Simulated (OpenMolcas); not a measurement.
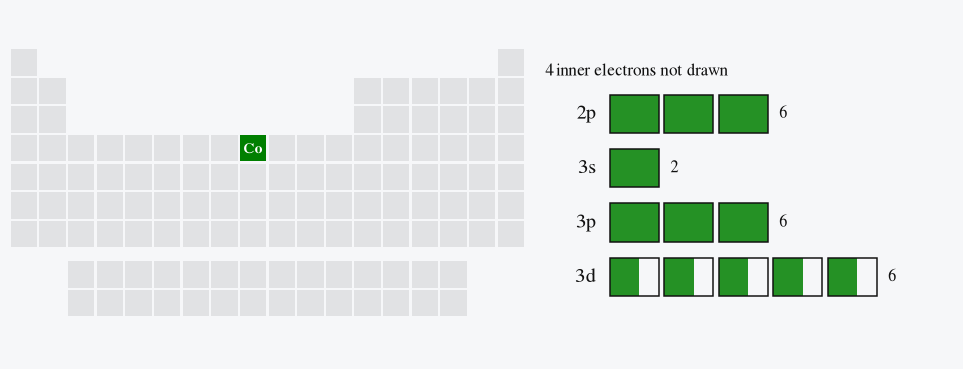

**Figure 1.** Left, the place of cobalt in the periodic table; right, the outer shells of the leading configuration of the lowest level: a box for each of the 2l + 1 orbitals, shaded by the share of the shell that is filled, with the electron count at the right.

# Multiconfigurational calculation for Co³⁺ (part 1 of 2)

- system: Co³⁺, among 3 point charges of −2 e at 2.11 Å, trigonal planar (D3h), whose field is part of the energies.
- method: state-averaged CASSCF, active space 6 electrons in the shell 3d, basis ANO-RCC-VDZP, DKH2 scalar Hamiltonian, spin-orbit coupling by RASSI with atomic mean-field integrals (OpenMolcas)

**Output (extracts)**
```
--- SEWARD ---
Basis set label: CO.ANO-RCC...5S4P2D1F.

      Electronic valence basis set:
      ------------------
      Associated Effective Charge  27.000000 au
      Associated Actual Charge     27.000000 au
      Nuclear Model: Point charge

      Shell  nPrim  nBasis  Cartesian Spherical Contaminant
         s      21       5        X
         p      15       4        X
         d      10       2                 X
         f       6       1                 X
                  Relativistic Douglas-Kroll-Hess integrals:
                    - DKH order of Hamiltonian: 2
                    - DKH order of Properties : 0
                  Atomic mean-field integrals
--- RASSCF ---
Wave function specifications:
      -----------------------------

      Number of closed shell electrons          18
      Number of electrons in active shells       6
      Max number of holes in RAS1 space          0
      Max nr of electrons in RAS3 space          0
      Number of inactive orbitals                9
      Number of active orbitals                  5
      Number of secondary orbitals              20
      Spin quantum number                      2.0
      State symmetry                             1
Orbital specifications:
      -----------------------

      Symmetry species                           1
                                                 a
      Frozen orbitals                            0
      Inactive orbitals                          9
      Active orbitals                            5
      RAS1 orbitals                              0
      RAS2 orbitals                              5
      RAS3 orbitals                              0
      Secondary orbitals                        20
      Deleted orbitals                           0
      Number of basis functions                 34
      Number of CSFs                             5
      Number of root(s) required                 5
      Iter CI   SX   CI       RASSCF       Energy    max ROT     max BLB   max BLB  Level Ln srch  Step   QN
          iter iter root      energy       change     param      element    value   shift minimum  type update
 Nr of preliminary CI iterations:   1
      Total energies have been shifted. Add                -1000.00 au
        1   1    7    0  -394.02192522    0.00E+00  -1.75E-01*  14  27 1  5.06E-01*  0.00   0.00    SX    NO
        2   1    7    0  -394.30679512   -2.85E-01* -7.57E-02    9  22 1  3.56E-01*  0.02   0.00    SX    NO
        3   1    7    0  -394.33900786   -3.22E-02*  5.58E-02    7  20 1 -1.64E-01*  0.00   0.00    SX    NO
        4   1    7    0  -394.35263406   -1.36E-02* -3.85E-02    9  22 1  1.23E-01*  0.00   0.00    SX    NO
        5   1    7    0  -394.35773131   -5.10E-03* -1.51E-02    7  20 1 -8.53E-02*  0.00   0.58    LS   YES
        6   1    6    0  -394.36374998   -6.02E-03*  1.69E-03   13  26 1  4.53E-03*  0.00   1.07    QN   YES
        7   1    5    0  -394.36378537   -3.54E-05*  2.51E-04    9  22 1  5.52E-04*  0.00   0.99    QN   YES
        8   1    4    0  -394.36378554   -1.66E-07*  8.97E-05   12  16 1  8.96E-05   0.00   0.92    QN   YES
        9   1    3    0  -394.36378555   -1.07E-08*  1.03E-05    8  21 1 -1.63E-05   0.00   0.89    QN   YES
       10   1    3    0  -394.36378555   -2.35E-10   3.73E-07    7  14 1  5.23E-07   0.00   0.99    QN   YES
      Convergence after 10 iterations
       11   1    3    0  -394.36378555   -6.59E-12   3.73E-07    7  14 1  1.34E-07   0.00   0.99    QN   YES
      Natural orbitals and occupation numbers for root  1
      sym 1:   1.000000   1.000000   2.000000   1.000000   1.000000
      Natural orbitals and occupation numbers for root  2
      sym 1:   1.000000   2.000000   1.000000   1.000000   1.000000
      Natural orbitals and occupation numbers for root  3
      sym 1:   1.000000   1.000000   1.000000   2.000000   1.000000
::    RASSCF root number  1 Total energy:  -1394.37981413
::    RASSCF root number  2 Total energy:  -1394.37323482
::    RASSCF root number  3 Total energy:  -1394.37323482
::    RASSCF root number  4 Total energy:  -1394.34632199
::    RASSCF root number  5 Total energy:  -1394.34632199
--- RASSCF ---
Wave function specifications:
      -----------------------------

      Number of closed shell electrons          18
      Number of electrons in active shells       6
      Max number of holes in RAS1 space          0
      Max nr of electrons in RAS3 space          0
      Number of inactive orbitals                9
      Number of active orbitals                  5
      Number of secondary orbitals              20
      Spin quantum number                      1.0
      State symmetry                             1
Orbital specifications:
      -----------------------

      Symmetry species                           1
                                                 a
      Frozen orbitals                            0
      Inactive orbitals                          9
      Active orbitals                            5
      RAS1 orbitals                              0
      RAS2 orbitals                              5
      RAS3 orbitals                              0
      Secondary orbitals                        20
      Deleted orbitals                           0
      Number of basis functions                 34
      Number of CSFs                            45
      Number of root(s) required                45
      Iter CI   SX   CI       RASSCF       Energy    max ROT     max BLB   max BLB  Level Ln srch  Step   QN
          iter iter root      energy       change     param      element    value   shift minimum  type update
 Nr of preliminary CI iterations:   1
      Total energies have been shifted. Add                -1000.00 au
        1   1    6    0  -394.18478417    0.00E+00   1.03E-02   14  27 1 -2.18E-02*  0.00   0.00    SX    NO
        2   1    6    0  -394.18532175   -5.38E-04*  5.35E-03    9  20 1 -2.14E-02*  0.00   0.00    SX    NO
        3   1    6    0  -394.18545190   -1.30E-04*  4.21E-03    9  20 1  1.28E-02*  0.00   0.00    SX    NO
        4   1    6    0  -394.18551711   -6.52E-05*  3.05E-03    9  20 1 -9.82E-03*  0.00   0.00    SX    NO
        5   1    6    0  -394.18555280   -3.57E-05*  1.28E-03    9  20 1  7.15E-03*  0.00   0.58    LS   YES
        6   1    4    0  -394.18559404   -4.12E-05*  1.04E-05   14  27 1 -3.47E-05   0.00   1.01    QN   YES
        7   1    3    0  -394.18559405   -1.93E-09   4.35E-07    7  22 1 -3.09E-06   0.00   1.02    QN   YES
      Convergence after  7 iterations
        8   1    3    0  -394.18559405   -8.87E-12   4.35E-07    7  22 1 -5.05E-07   0.00   1.02    QN   YES
      Natural orbitals and occupation numbers for root  1
      sym 1:   1.500000   1.000000   1.500000   1.000321   0.999679
      Natural orbitals and occupation numbers for root  2
      sym 1:   1.500000   1.000000   1.500000   0.999679   1.000321
      Natural orbitals and occupation numbers for root  3
      sym 1:   1.000052   0.999948   1.893080   1.053460   1.053460
::    RASSCF root number  1 Total energy:  -1394.25567952
::    RASSCF root number  2 Total energy:  -1394.25567952
::    RASSCF root number  3 Total energy:  -1394.25533980
::    RASSCF root number  4 Total energy:  -1394.25533980
::    RASSCF root number  5 Total energy:  -1394.25476465
::    RASSCF root number  6 Total energy:  -1394.25476414
::    RASSCF root number  7 Total energy:  -1394.25177481
::    RASSCF root number  8 Total energy:  -1394.25177481
::    RASSCF root number  9 Total energy:  -1394.24857644
::    RASSCF root number 10 Total energy:  -1394.24857644
::    RASSCF root number 11 Total energy:  -1394.24787060
::    RASSCF root number 12 Total energy:  -1394.24129880
::    RASSCF root number 13 Total energy:  -1394.24129880
::    RASSCF root number 14 Total energy:  -1394.23980638
::    RASSCF root number 15 Total energy:  -1394.23787254
::    RASSCF root number 16 Total energy:  -1394.23787254
::    RASSCF root number 17 Total energy:  -1394.23148463
::    RASSCF root number 18 Total energy:  -1394.23148463
::    RASSCF root number 19 Total energy:  -1394.22998038
::    RASSCF root number 20 Total energy:  -1394.22994882
::    RASSCF root number 21 Total energy:  -1394.22578196
::    RASSCF root number 22 Total energy:  -1394.22312114
::    RASSCF root number 23 Total energy:  -1394.21665717
::    RASSCF root number 24 Total energy:  -1394.21665717
::    RASSCF root number 25 Total energy:  -1394.21252805
::    RASSCF root number 26 Total energy:  -1394.21252805
::    RASSCF root number 27 Total energy:  -1394.21080475
::    RASSCF root number 28 Total energy:  -1394.21079363
::    RASSCF root number 29 Total energy:  -1394.20810067
::    RASSCF root number 30 Total energy:  -1394.20810067
--- RASSCF ---
Wave function specifications:
      -----------------------------

      Number of closed shell electrons          18
      Number of electrons in active shells       6
      Max number of holes in RAS1 space          0
      Max nr of electrons in RAS3 space          0
      Number of inactive orbitals                9
      Number of active orbitals                  5
      Number of secondary orbitals              20
      Spin quantum number                      0.0
      State symmetry                             1
Orbital specifications:
      -----------------------

      Symmetry species                           1
                                                 a
      Frozen orbitals                            0
      Inactive orbitals                          9
      Active orbitals                            5
      RAS1 orbitals                              0
      RAS2 orbitals                              5
      RAS3 orbitals                              0
      Secondary orbitals                        20
      Deleted orbitals                           0
      Number of basis functions                 34
      Number of CSFs                            50
      Number of root(s) required                50
      Iter CI   SX   CI       RASSCF       Energy    max ROT     max BLB   max BLB  Level Ln srch  Step   QN
          iter iter root      energy       change     param      element    value   shift minimum  type update
 Nr of preliminary CI iterations:   1
      Total energies have been shifted. Add                -1000.00 au
        1   1    6    0  -394.09690278    0.00E+00  -4.16E-03   13  23 1 -8.91E-03*  0.00   0.00    SX    NO
        2   1    6    0  -394.09703657   -1.34E-04* -2.24E-03    9  20 1 -1.07E-02*  0.00   0.00    SX    NO
        3   1    6    0  -394.09706872   -3.22E-05* -1.76E-03    9  20 1  6.45E-03*  0.00   0.00    SX    NO
        4   1    6    0  -394.09708514   -1.64E-05* -1.28E-03    9  20 1 -4.95E-03*  0.00   0.00    SX    NO
        5   1    6    0  -394.09709410   -8.96E-06* -5.41E-04    9  20 1  3.61E-03*  0.00   0.58    LS   YES
        6   1    4    0  -394.09710465   -1.05E-05*  2.98E-06   13  23 1 -8.99E-06   0.00   1.00    QN   YES
        7   1    2    0  -394.09710465   -2.39E-10  -2.25E-07    7  22 1 -2.00E-06   0.00   1.08    QN   YES
      Convergence after  7 iterations
        8   1    2    0  -394.09710465   -1.14E-12  -2.25E-07    9  20 1 -1.19E-07   0.00   1.08    QN   YES
      Natural orbitals and occupation numbers for root  1
      sym 1:   1.000000   1.000000   2.000000   1.000000   1.000000
      Natural orbitals and occupation numbers for root  2
      sym 1:   1.000000   1.000000   2.000000   1.000000   1.000000
      Natural orbitals and occupation numbers for root  3
      sym 1:   1.499999   0.999353   1.499999   1.000648   1.000002
::    RASSCF root number  1 Total energy:  -1394.20531092
::    RASSCF root number  2 Total energy:  -1394.20531090
::    RASSCF root number  3 Total energy:  -1394.19897235
::    RASSCF root number  4 Total energy:  -1394.19897235
::    RASSCF root number  5 Total energy:  -1394.19367327
::    RASSCF root number  6 Total energy:  -1394.19367327
::    RASSCF root number  7 Total energy:  -1394.19279784
::    RASSCF root number  8 Total energy:  -1394.19167177
::    RASSCF root number  9 Total energy:  -1394.19167177
::    RASSCF root number 10 Total energy:  -1394.19002207
::    RASSCF root number 11 Total energy:  -1394.18999908
::    RASSCF root number 12 Total energy:  -1394.18960448
::    RASSCF root number 13 Total energy:  -1394.18960447
::    RASSCF root number 14 Total energy:  -1394.17868346
::    RASSCF root number 15 Total energy:  -1394.17868346
::    RASSCF root number 16 Total energy:  -1394.17844918
::    RASSCF root number 17 Total energy:  -1394.17844918
::    RASSCF root number 18 Total energy:  -1394.17813033
::    RASSCF root number 19 Total energy:  -1394.17758474
::    RASSCF root number 20 Total energy:  -1394.17755669
::    RASSCF root number 21 Total energy:  -1394.17356219
::    RASSCF root number 22 Total energy:  -1394.17356219
::    RASSCF root number 23 Total energy:  -1394.15821375
::    RASSCF root number 24 Total energy:  -1394.14977739
::    RASSCF root number 25 Total energy:  -1394.14977738
::    RASSCF root number 26 Total energy:  -1394.13211587
::    RASSCF root number 27 Total energy:  -1394.13211586
::    RASSCF root number 28 Total energy:  -1394.12150195
::    RASSCF root number 29 Total energy:  -1394.12149308
::    RASSCF root number 30 Total energy:  -1394.11614277
```

(Continued in part 2.) Outcome of the run: converged.

Run time: the OpenMolcas run behind this took 25 s on one thread of AMD EPYC 9R14 (Zen 4). Command: `OMP_NUM_THREADS=1 MOLCAS_MEM=1689 MOLCAS_PROJECT=a pymolcas a.inp > a.log`. The host was shared with other jobs.
